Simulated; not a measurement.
## Run report: C₁₀H₁₄RuSi₂, single-point calculation

System: C₁₀H₁₄RuSi₂ (Ru(C5H4SiH3)2), multiplicity 3.
Method: UKS PBE-D4/def2-SVP.

The geometry comes from this level: PBE-D4/def2-SVP.

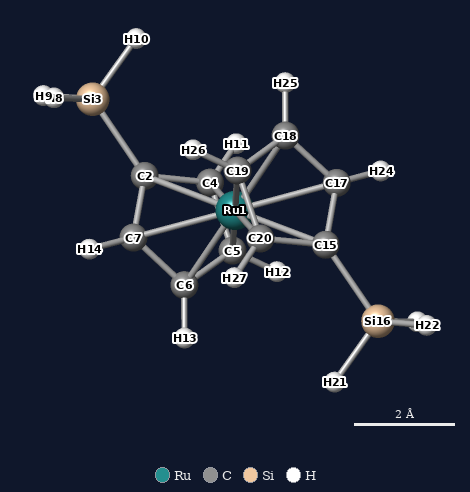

Fig. 1: The structure (ball-and-stick view, seen at a tilt; atoms are numbered from 1 in the order of the input). Sticks mark near contacts.

The input
```yaml
crystal:
  periodic: [false, false, false]
  atoms:
    - {symbol: Ru, position_ang: [0.002539, -0.000101, 0.000015]}
    - {symbol: C, position_ang: [0.052770, 1.380468, 2.107626]}
    - {symbol: Si, position_ang: [0.127893, 3.239962, 2.241945]}
    - {symbol: C, position_ang: [-1.122671, 0.564957, 1.929994]}
    - {symbol: C, position_ang: [-0.753014, -0.833844, 1.903679]}
    - {symbol: C, position_ang: [0.681455, -0.890753, 1.905009]}
    - {symbol: C, position_ang: [1.160877, 0.474714, 1.932080]}
    - {symbol: H, position_ang: [1.379925, 3.753223, 1.579191]}
    - {symbol: H, position_ang: [0.148242, 3.709829, 3.675388]}
    - {symbol: H, position_ang: [-1.078809, 3.853024, 1.581253]}
    - {symbol: H, position_ang: [-2.157326, 0.935052, 1.942842]}
    - {symbol: H, position_ang: [-1.448798, -1.682358, 1.923293]}
    - {symbol: H, position_ang: [1.308241, -1.791350, 1.926613]}
    - {symbol: H, position_ang: [2.221508, 0.761754, 1.947889]}
    - {symbol: C, position_ang: [-0.056246, -1.380327, -2.107610]}
    - {symbol: Si, position_ang: [-0.139293, -3.239469, -2.241995]}
    - {symbol: C, position_ang: [-1.158863, -0.467953, -1.934800]}
    - {symbol: C, position_ang: [-0.671881, 0.894429, -1.906545]}
    - {symbol: C, position_ang: [0.762239, 0.829362, -1.902085]}
    - {symbol: C, position_ang: [1.124098, -0.571874, -1.927233]}
    - {symbol: H, position_ang: [1.053979, -3.859016, -1.561804]}
    - {symbol: H, position_ang: [-0.138803, -3.710230, -3.675310]}
    - {symbol: H, position_ang: [-1.403840, -3.745125, -1.598930]}
    - {symbol: H, position_ang: [-2.221135, -0.748923, -1.951956]}
    - {symbol: H, position_ang: [-1.293024, 1.798953, -1.928863]}
    - {symbol: H, position_ang: [1.463315, 1.673480, -1.920969]}
    - {symbol: H, position_ang: [2.156610, -0.947864, -1.938739]}
basis:
  gaussian: {orbitals: def2-SVP, initial_orbitals: start.molden}
magnetization: {spin_polarized: true, initial_magnetization: 2}
hamiltonian: {xc: pbe, dispersion: d4}
output: {orbitals: {seedname: orbitals}}
```

Hardware: 4 threads of Arm Neoverse V1, 23 GiB of memory available, shared host.

Launch command:
```bash
dft run in.yaml --threads 4 --pin off --events-out ev --progress --plain --max-ram 6963MiB
```

What the program printed
```
Functional definition: PBE
  name "PBE"
  cite "Perdew, Burke & Ernzerhof, Phys. Rev. Lett. 77, 3865 (1996) doi:10.1103/PhysRevLett.77.3865"
  parent pbe
  parameter kappa = 0.804
  parameter beta = 0.06672455060314922
  exchange = pbe_x(kappa = kappa, mu = beta*pi^2/3)
  correlation = pbe_c(beta = beta)
3083 factors; their error is unknown
mean field evaluation 1: about -28901.0219 eV, gradient 3.4e-1 eV
mean field evaluation 2: about -28900.8138 eV, gradient 7.5e-4 eV
mean field evaluation 4: about -28900.8138 eV, gradient 2.4e-5 eV
mean field evaluation 8: about -28899.9365 eV, gradient 1.5e1 eV
mean field evaluation 16: about -28900.8133 eV, gradient 3.4e-1 eV
mean field evaluation 32: about -28900.8138 eV, gradient 8.6e-6 eV
mean field evaluation 64: about -28900.3281 eV, gradient 1.4e-1 eV
mean field -28900.81383525 eV, -1062.0853187703 hartree, gradient 2.4e-5 eV, S^2 2.013165; 9 other end points of the search recorded, 0 dependent functions left out
reference -28900.81390320 eV, -1062.0853212673 hartree; 60, 58 occupied and 217, 219 virtual orbitals, 3083 factors
Total energy: -28901.80383992 eV, -1062.1217007709 hartree
```

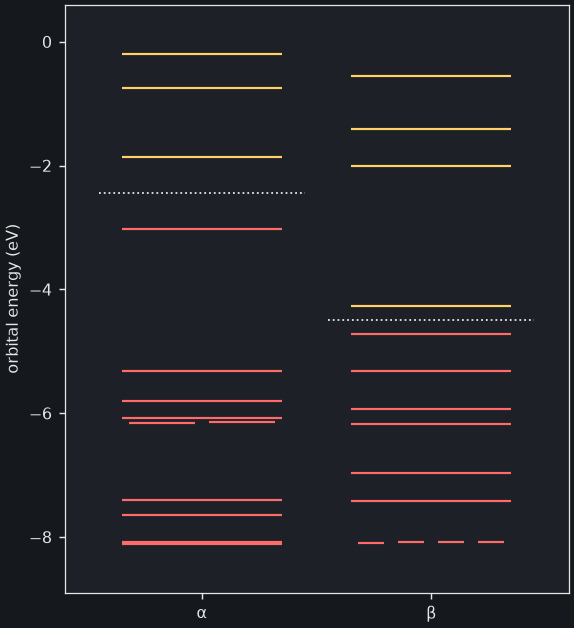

Fig. 2: Orbital energies near the frontier for α and β spins; the dotted line parts filled from empty levels, and levels within 0.02 eV of each other stand side by side. α: highest filled −3.03 eV, lowest empty −1.86 eV, 1.17 eV apart; β: highest filled −4.72 eV, lowest empty −4.28 eV, 0.44 eV apart.

Summary

- outcome: converged
- total energy: −28901.8038 eV
- mean-field energy: −28900.8139 eV
- dispersion energy: −0.9899 eV
- ⟨S²⟩: 2.013
- SCF solution under orbital rotations: stable
- HOMO (either spin): −3.03 eV
- LUMO (either spin): −4.28 eV
- wall time: 49 s (CPU time 3.1 min)
- peak memory: 0.88 GiB
